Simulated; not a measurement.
# Formation energy and levels of the substitutional impurity Pt_Mg in MgF2 (P4_2/mnm)

Aim: at which Fermi levels does Pt_Mg in MgF2 (P4_2/mnm) change its charge? The model is a cell of 72 host atoms with 1 Mg taken out and 1 Pt put in.

Calculated with an electronic-structure code; place-levels on PBEsol runs: charge-transition levels and formation energies with image-charge correction and potential alignment at the atomic sites; PAW set soft_1.

### 1. Starting point

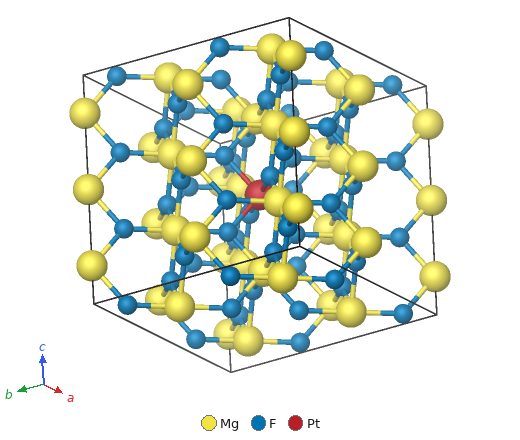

The cell as given, from a free direction (magnesium yellow, fluorine blue, platinum red). Some periodic images of atoms are drawn too.

The cell holds 72 atoms: 23 Mg, 48 F and 1 Pt. Cell: a = 9.279 Å, b = 9.279 Å, c = 9.191 Å, α = 90.0°, β = 90.0°, γ = 90.0°. It derives from MgF2 (space group P4_2/mnm). Nearest the centre at fractional (0.500, 0.500, 0.667): Pt68 at 0.00 Å, F15 at 1.99 Å, F71 at 1.99 Å, F28 at 2.00 Å, F54 at 2.00 Å, F34 at 2.00 Å, F48 at 2.00 Å, Mg62 at 3.06 Å.

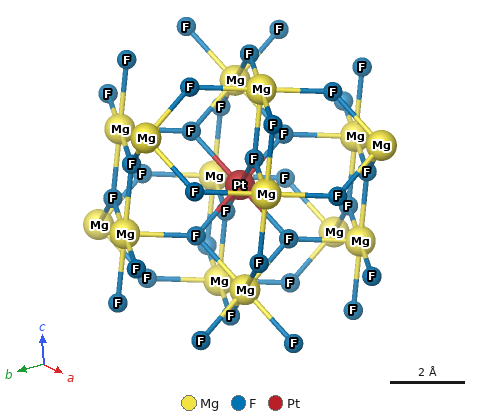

The atoms within 5 Å of the centre.

Structure file:

```xyz
72
Lattice="9.2787 0.0000 0.0000 0.0000 9.2787 0.0000 0.0000 0.0000 9.1909" Properties=species:S:1:pos:R:3 pbc="T T T"
Mg    2.3197    2.3197    1.5318
Mg    0.0000    0.0000    0.0000
F     3.2315    3.2315    0.0000
F     3.7276    0.9118    1.5318
F     1.4079    1.4079    0.0000
F     0.9118    3.7276    1.5318
Mg    2.3197    2.3197    4.5955
Mg    0.0000    0.0000    3.0636
F     3.2315    3.2315    3.0636
F     3.7276    0.9118    4.5955
F     1.4079    1.4079    3.0636
F     0.9118    3.7276    4.5955
Mg    2.3197    2.3197    7.6591
Mg    0.0000    0.0000    6.1273
F     3.2315    3.2315    6.1273
F     3.7276    0.9118    7.6591
F     1.4079    1.4079    6.1273
F     0.9118    3.7276    7.6591
Mg    2.3197    6.9591    1.5318
Mg    0.0000    4.6394    0.0000
F     3.2315    7.8709    0.0000
F     3.7276    5.5512    1.5318
F     1.4079    6.0472    0.0000
F     0.9118    8.3669    1.5318
Mg    2.3197    6.9591    4.5955
Mg    0.0000    4.6394    3.0636
F     3.2315    7.8709    3.0636
F     3.7276    5.5512    4.5955
F     1.4079    6.0472    3.0636
F     0.9118    8.3669    4.5955
Mg    2.3197    6.9591    7.6591
Mg    0.0000    4.6394    6.1273
F     3.2315    7.8709    6.1273
F     3.7276    5.5512    7.6591
F     1.4079    6.0472    6.1273
F     0.9118    8.3669    7.6591
Mg    6.9591    2.3197    1.5318
Mg    4.6394    0.0000    0.0000
F     7.8709    3.2315    0.0000
F     8.3669    0.9118    1.5318
F     6.0472    1.4079    0.0000
F     5.5512    3.7276    1.5318
Mg    6.9591    2.3197    4.5955
Mg    4.6394    0.0000    3.0636
F     7.8709    3.2315    3.0636
F     8.3669    0.9118    4.5955
F     6.0472    1.4079    3.0636
F     5.5512    3.7276    4.5955
Mg    6.9591    2.3197    7.6591
Mg    4.6394    0.0000    6.1273
F     7.8709    3.2315    6.1273
F     8.3669    0.9118    7.6591
F     6.0472    1.4079    6.1273
F     5.5512    3.7276    7.6591
Mg    6.9591    6.9591    1.5318
Mg    4.6394    4.6394    0.0000
F     7.8709    7.8709    0.0000
F     8.3669    5.5512    1.5318
F     6.0472    6.0472    0.0000
F     5.5512    8.3669    1.5318
Mg    6.9591    6.9591    4.5955
Mg    4.6394    4.6394    3.0636
F     7.8709    7.8709    3.0636
F     8.3669    5.5512    4.5955
F     6.0472    6.0472    3.0636
F     5.5512    8.3669    4.5955
Mg    6.9591    6.9591    7.6591
Pt    4.6394    4.6394    6.1273
F     7.8709    7.8709    6.1273
F     8.3669    5.5512    7.6591
F     6.0472    6.0472    6.1273
F     5.5512    8.3669    7.6591
```

Known beforehand: the electronic dielectric constant, (2.03, 2.03, 2.06), and the static one, (5.73, 5.73, 4.84), from a response run on this crystal (DFPT, PBEsol) at that run's own cell.

The cell's shortest repeat is 9.2 Å.

### 2. The runs of each charge state

A transition level is the Fermi level at which two charge states cost the same, so each charge needs its own total energy, at its own relaxed structure.

Each atom starts 0.05 Å or so off its site in a random direction: a symmetric start keeps its symmetry, and would miss off-centre moves and Jahn–Teller distortions. Forces are taken at one point at (¼, ¼, ¼). The cell holds 1 electron more than the neutral one, with a uniform background that keeps it neutral on the whole. The electron count is odd, so at least one spin is unpaired; this run locks the moment at 1 μB.

The sampling was tested on the host first: at the k-points planned (1x1x1 shifted 0.25 0.25 0.25) its energy lies 0.000 eV an atom from the dense-mesh value, under the bound of 0.02 eV set for this test; that bounds the host's error, not the defect's.

One state's input; the others differ in charge, spin, start and seed, and in occupations where the table says so.

Input file qm1_M1.relax/input.yaml:

```yaml
crystal:
  lattice:
    - [4.63936861, 0.0, 0.0]
    - [0.0, 4.63936861, 0.0]
    - [0.0, 0.0, 3.06364118]
  atoms:
    - { symbol: Mg, position: [0.5, 0.5, 0.5] }
    - { symbol: Mg, position: [0.0, 0.0, 0.0] }
    - { symbol: F, position: [0.69653738, 0.69653738, 0.0] }
    - { symbol: F, position: [0.80346262, 0.19653738, 0.5] }
    - { symbol: F, position: [0.30346262, 0.30346262, 0.0] }
    - { symbol: F, position: [0.19653738, 0.80346262, 0.5] }
  supercell: [2, 2, 3]
  defects: [{ substitution: { at: 67, symbol: Pt } }]
total_charge: -1
basis:
  ecutwfc: 420
  xc_grid: 2
hamiltonian:
  xc: pbesol
  pseudopotentials: { kind: paw, paw: { folder: soft_1 }, xc_functional: pbe }
kpoints:
  mp_grid: { grid: [1, 1, 1], shift: [0.25, 0.25, 0.25] }
magnetization:
  spin_polarized: true
  initial_magnetization: 1
  spin_locking: { lock_magnetization: hard }
scf:
  occupations: { method: fixed }
  max_iter: 100
output:
  forces: true
  charged_corrections: { epsilon: [2.03, 2.03, 2.06], static_epsilon: [5.73, 5.73, 4.84] }
relax:
  f_tol: 0.02
  max_steps: 80
  random_displacement: { amplitude: 0.05, seed: 7735 }
checkpoint:
  write: "../qm1_M1.relax.run"
  compress: false
  write_wavefunctions: true
  write_every: 100000
```

The run is started by

```
dft run input.yaml --threads 4 --pin off --max-ram 7536MiB --backend cpu --events-out ev --progress --plain --runs-dir out
```

The relaxed structure is kept and the sampling changed to a 2×2×2 shifted mesh.

The run of this state that the levels use, under PBEsol:

Input file qm1_M1.point/input.yaml:

```yaml
crystal:
  checkpoint: "../qm1_M1.relax.run"
  host: checkpoint
total_charge: -1
basis:
  ecutwfc: 420
  xc_grid: 2
hamiltonian:
  xc: pbesol
  pseudopotentials: { kind: paw, paw: { folder: soft_1 }, xc_functional: pbe }
kpoints:
  mp_grid: { grid: [2, 2, 2], shift: [0.5, 0.5, 0.5] }
magnetization:
  spin_polarized: true
  initial_magnetization: 1
  spin_locking: { lock_magnetization: hard }
scf:
  occupations: { method: fermi_dirac, width: 0.01 }
  max_iter: 100
output:
  forces: true
  eigenvalues: true
  charged_corrections:
    epsilon: [2.03, 2.03, 2.06]
    static_epsilon: [5.73, 5.73, 4.84]
    defect_position: [0.5, 0.5, 0.666667]
  eigenstates: { localisation: true }
  populations: true
  efg: {}
  band_densities: [{ bands: [v1, v1] }, { bands: [c1, c1] }]
  write_density: true
  write_potential: true
  volumetric_format: npy
checkpoint:
  read: "../qm1_M1.relax.run"
  write: "../qm1_M1.point.run"
  compress: false
  write_wavefunctions: false
  write_every: 100000
```

Relaxations under PBEsol at one point at (¼, ¼, ¼); times on 4 threads of Arm Neoverse V1, shared host:

```csv
charge,moment (μB),occupations,outcome,steps,largest displacement against the far atoms (Å),time
−1,1,fixed,converged,8,0.63,4.3 min
0,0,fixed,converged,9,0.57,2.7 min
+1,1,fixed,converged,10,0.20,4.5 min
```

Single points under PBEsol at a 2×2×2 shifted mesh; times on 4 threads of Arm Neoverse V1, shared host:

```csv
charge,moment (μB),occupations,outcome,time
−1,1,fermi-dirac,converged,3.4 min
0,0,fermi-dirac,converged,85 s
+1,1,fermi-dirac,converged,3.3 min
```

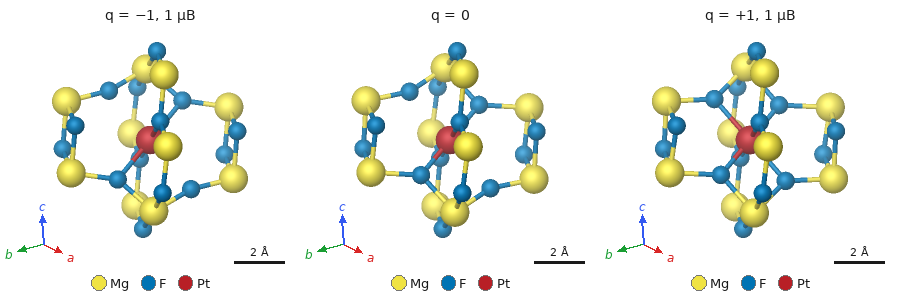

The structures near the centre after relaxation with PBEsol, by charge.

Distances (Å) from Pt68 to the nearest atoms after relaxation with PBEsol:

```csv
charge,moment (μB),1.,2.,3.,4.,5.,6.
−1,1,F 2.11,F 2.11,F 2.26,F 2.26,F 2.62,F 2.62
0,0,F 2.00,F 2.00,F 2.00,F 2.00,F 2.57,F 2.57
+1,1,F 1.97,F 1.97,F 1.99,F 1.99,F 2.20,F 2.20
```

### 3. place-levels, PBEsol

A charged cell interacts with its images and the background, and its potential has another zero than the host's. place-levels removes the first by a point-charge model, screened by the static dielectric constant since the ions have relaxed around the charge, and the second by comparing potentials at atoms far from the defect.

The host is a run of the defect-free crystal in the same cutoffs, grids and k-points, so that basis and sampling errors cancel in part in the differences. Its band edges come from a run of the primitive cell that searches the zone for them. The host is run in a cell of 18 atoms on a matching mesh. Chemical potentials are energies per atom of Mg (hcp) and Pt (fcc), run with the same functional and cutoff.

Input file levels.point.yaml:

```yaml
host:
  run: host.point.run
  levels_from: { run: edges.point.run }
states: [qm1_M1.point.run, q0.point.run, qp1_M1.point.run]
geometry_from:
  qm1_M1.point.run: qm1_M1.relax.run
  q0.point.run: q0.relax.run
  qp1_M1.point.run: qp1_M1.relax.run
  host.point.run: host.relax.run
chemical_potentials:
  Mg:
    energy: -1912.054729
    dataset: "<sha256 of the dataset>"
  Pt:
    energy: -12385.388037
    dataset: "<sha256 of the dataset>"
epsilon: [2.03, 2.03, 2.06]
static_epsilon: [5.73, 5.73, 4.84]
vertical:
  - { from: qm1_M1.point.run, to: qm1_M1.point_neutral.run }
  - { from: qp1_M1.point.run, to: qp1_M1.point_neutral.run }
```

The run is started by

```
dft place-levels levels.point.yaml -- --threads 4 --pin off --max-ram 7536MiB
```

Numbers of over 12 decimals in the logs are rounded to 6 here.

The program printed:

```text
[... repeated set-up lines and file paths are left out, and long positions are rounded to six places ...]
(+1/0) 3.019 eV above the valence edge, 3.868 eV under the conduction edge
(0/-1) 5.102 eV above the valence edge, 1.785 eV under the conduction edge
formation energy of charge +1: +6.698 eV with the Fermi level at the valence edge
formation energy of charge 0: +9.717 eV with the Fermi level at the valence edge
formation energy of charge -1: +14.820 eV with the Fermi level at the valence edge
vertical -1 to 0: no energy, since no alignment is typed
  the change from vertical[0].from (qm1_M1.point.run) to vertical[0].to (qm1_M1.point_neutral.run): by its potential at epsilon [2.03, 2.03, 2.06] it stands at 0.500 0.500 0.667, with an rms radius of about 1.9 Å (1.0 1.0 1.1 Å across the planes of the cell's [...]
vertical +1 to 0: no energy, since no alignment is typed
  the change from vertical[1].from (qp1_M1.point.run) to vertical[1].to (qp1_M1.point_neutral.run): by its potential at epsilon [2.03, 2.03, 2.06] it stands at 0.499 0.500 0.667, with an rms radius of about 1.8 Å (0.9 0.9 1.3 Å across the planes of the cell's [...]
  edges by pbesol of host.levels_from (edges.point.run), its mesh sampled to repeats of 27.57 Å (the valence edge +0.099 eV and the conduction edge -0.585 eV from those of the host's own run), gap 6.887 eV; the host is sampled to repeats of 26.12 Å
  the defect's cells are sampled to repeats of 26.12 Å, like sampling
  charge +1: -94899.6124 eV with its correction of +0.680 eV, at epsilon [5.73, 5.73, 4.84], aligned at sites: +0.2732 eV, mean over 37 atomic sites at or beyond 4.60 Å from the defect at [0.5000, 0.5000, 0.6667], with +0.000000 for the charge's moments and [...]
  charge 0: +0.000 eV for its dipole among its images, +0.000 omitted
  charge -1: -94887.0808 eV with its correction of +0.127 eV, at epsilon [5.73, 5.73, 4.84], aligned at sites: +0.2796 eV, mean over 37 atomic sites at or beyond 4.60 Å from the defect at [0.5000, 0.5000, 0.6667], with -0.058292 for the charge's moments and [...]
  of states[2] (qp1_M1.point.run): its alignment with the host at atomic sites is doubtful: the mean over the far sites moves by +0.0902 eV from their farther parts to their nearer, more than 0.05 eV. [...]
  of states[1] (q0.point.run): its alignment with the host at atomic sites is doubtful: the mean over the far sites moves by +0.1041 eV from their farther parts to their nearer, more than 0.05 eV. [...]
  of states[0] (qm1_M1.point.run): its alignment with the host at atomic sites is doubtful: the mean over the far sites moves by +0.1058 eV from their farther parts to their nearer, more than 0.05 eV. [...]
  of vertical[0].from (qm1_M1.point.run): stability_check_not_made
  vertical[0].to (qm1_M1.point_neutral.run): levels filled in part (TS 0.003 eV): its energy is of no whole electron's
  of vertical[1].from (qp1_M1.point.run): its displacements don't fall off away from the defect: farther atoms stand 0.015 Å off the host's places. [...]
  vertical[1].to (qp1_M1.point_neutral.run): levels filled in part (TS 0.007 eV): its energy is of no whole electron's
  of vertical[1].to (qp1_M1.point_neutral.run): its displacements don't fall off away from the defect: farther atoms stand 0.015 Å off the host's places. [...]
```

Wall time 0.38 s (4 threads of Arm Neoverse V1, shared host).

Levels between the charges placed, in eV above the valence top:

```csv
,gap (eV),(+1/0),(0/−1)
PBEsol,6.89,3.02,5.10
```

Corrections by state:

```csv
charge,moment (μB),image terms and alignment (eV),band filling (eV),ε used,"over the lowest of its charge, as the program ranks them, band filling apart (eV)"
+1,1.0,0.680,-,"principal values (4.84, 5.73, 5.73)",0.000
0,0.0,0.000,-,-,0.000
−1,1.0,0.127,-,"principal values (4.84, 5.73, 5.73)",0.000
```

The charged structures listed were also run neutral, and place-levels reads from each pair, by the potential or the spins, how wide the charge is by which they differ; that can be the carrier of either run.

```csv
charge,rms radius (Å),spread where it is widest against the cell (Å),wide from (Å),reading
+1,1.8,1.28,1.59,narrow
−1,1.9,1.13,1.59,narrow
```

The neutral runs of these pairs need not share the spin of the lowest neutral state, and very wide values only mean spread over the cell.

From the program's caveats on the states, each cut to its opening words:

- charge +1 (1 μB): its alignment with the host at atomic sites is doubtful: the mean over the far sites moves by +0.0902 eV from their farther parts to their nearer, more than [...]
- charge +1 (1 μB): its displacements don't fall off away from the defect: farther atoms stand 0.015 Å off the host's places
- charge +1 (1 μB), −1 (1 μB): flagged: stability check not made
- charge 0: its alignment with the host at atomic sites is doubtful: the mean over the far sites moves by +0.1041 eV from their farther parts to their nearer, more than [...]
- charge −1 (1 μB): its alignment with the host at atomic sites is doubtful: the mean over the far sites moves by +0.1058 eV from their farther parts to their nearer, more than [...]
- charge −1 (1 μB): the far atoms show a dipole or second moment of the defect's charge, for which the correction takes or leaves out 0.058 eV: further moments aren't read, and [...]

Chemical potentials of the elements' reference phases, run alike. Formation energy by charge state (elemental references; gap 6.89 eV):

```csv
charge,at valence top (eV),at conduction bottom (eV),correction included (eV)
+1,6.70,13.59,0.68
0,9.72,9.72,0.00
−1,14.82,7.93,0.13
```

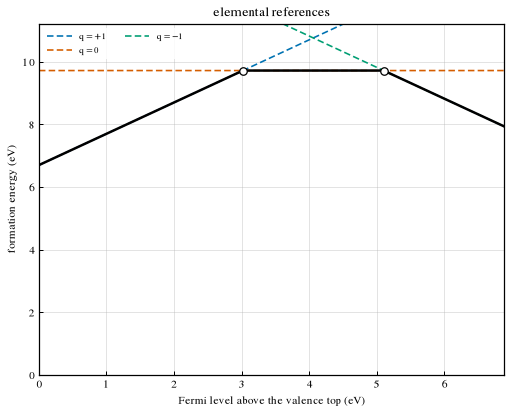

Formation energy against Fermi level; the thick line follows the lowest charge state and circles mark the transition levels.

Charge transition levels, in eV, zero at the valence-band top of the host:

```csv
,conduction bottom,valence top
Pt_Mg,6.89,0.00
```

```csv
,level,energy (eV)
Pt_Mg,(+1/0),3.02
Pt_Mg,(0/−1),5.10
```

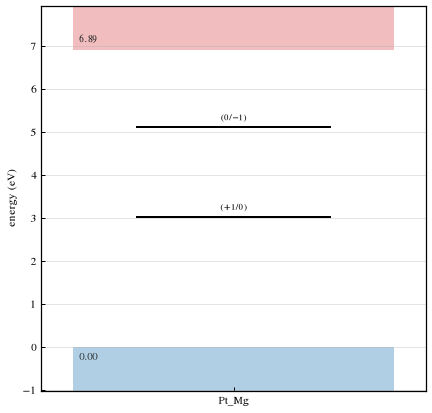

Charge transition levels. Shaded: valence and conduction bands.

### 4. Effect of the sampling

The relaxations' own energies give the levels at their sampling, for comparison.

Input file levels.relax_mesh.yaml:

```yaml
host:
  run: host.relax.run
  levels_from: { run: edges.relax.run }
states: [qm1_M1.relax.run, q0.relax.run, qp1_M1.relax.run]
chemical_potentials:
  Mg:
    energy: -1912.054729
    dataset: "<sha256 of the dataset>"
  Pt:
    energy: -12385.388037
    dataset: "<sha256 of the dataset>"
```

The run is started by

```
dft place-levels levels.relax_mesh.yaml -- --threads 4 --pin off --max-ram 7536MiB
```

The program printed:

```text
(+1/0) 3.019 eV above the valence edge, 3.868 eV under the conduction edge
(0/-1) 5.102 eV above the valence edge, 1.785 eV under the conduction edge
formation energy of charge +1: +6.697 eV with the Fermi level at the valence edge
formation energy of charge 0: +9.716 eV with the Fermi level at the valence edge
formation energy of charge -1: +14.818 eV with the Fermi level at the valence edge
  edges by pbesol of host.levels_from (edges.relax.run), its mesh sampled to repeats of 27.57 Å (the valence edge +0.099 eV and the conduction edge -0.585 eV from those of the host's own run), gap 6.887 eV; the host is sampled to repeats of 13.06 Å
[... the lines on each state left out ...]
```

The job ended after 0.14 s (4 threads).

Levels between neighbouring charges, in eV above the valence top:

```csv
,gap (eV),(+1/0),(0/−1)
"one point at (¼, ¼, ¼)",6.89,3.02,5.10
a 2×2×2 shifted mesh,6.89,3.02,5.10
```

Going from one point at (¼, ¼, ¼) to a 2×2×2 shifted mesh moves the levels that carry no band-filling term by up to 0.00 eV and formation energies against the elements by up to 0.00 eV.

### 5. Outcome

- gap of the host: 6.89 eV (PBEsol)
- level (plus 1/0): 3.02 eV above the valence top
- level (0/minus 1): 5.10 eV above the valence top
- lowest of the charges placed, just above the valence top (0.02 eV): +1
- lowest of the charges placed, just below the conduction bottom (0.02 eV): −1
- lowest formation energy at mid-gap of the charges run, elemental references: 9.72 eV

What this shows: Of the charges placed (−1, 0 and +1), the lowest changes at 3.02 eV (+1/0) and 5.10 eV (0/−1) above the valence top, in a gap of 6.89 eV. Charges above +1 and below −1 were not placed, so these runs say nothing of levels that involve them. States placed: +1 at 1 μB; 0 at 0 μB; −1 at 1 μB. Other spin states or structures, where not listed, weren't placed. Pt is taken at its element; compounds, which aren't counted here, bound the chemical potentials and would shift these formation energies. Going from one point at (¼, ¼, ¼) to a 2×2×2 shifted mesh moves the levels that carry no band-filling term by up to 0.00 eV and formation energies against the elements by up to 0.00 eV. The program doubts the alignment of potentials for at least one state, a sign that the cell is small. Keep in mind: PBEsol makes the gap too small and tends to spread out bound carriers; where a gas molecule sets a chemical potential or the host's formation energy, its binding is uncorrected; spin–orbit coupling, which can matter with heavy atoms, is left out.

[Logs are printed without paths, hosts, clocks, repeated set-up lines and the standing remarks that a program may print on its own settings, such as how far it seeks lower states.]

[Hosts, paths, dates, database ids (printed as entryN), source tags and the programs' standing remarks are cut or masked in the printed files.]

[Where a table of states has a column of steps, it counts the stored structures, which are thinned; the runs took as many ionic steps or more.]

[A defect's name tells the site on which it was built; relaxed atoms can leave that site.]

[For some hosts the program warned that the k-mesh of the response run may be too coarse for force constants and the static dielectric constant; such warnings are not shown here.]
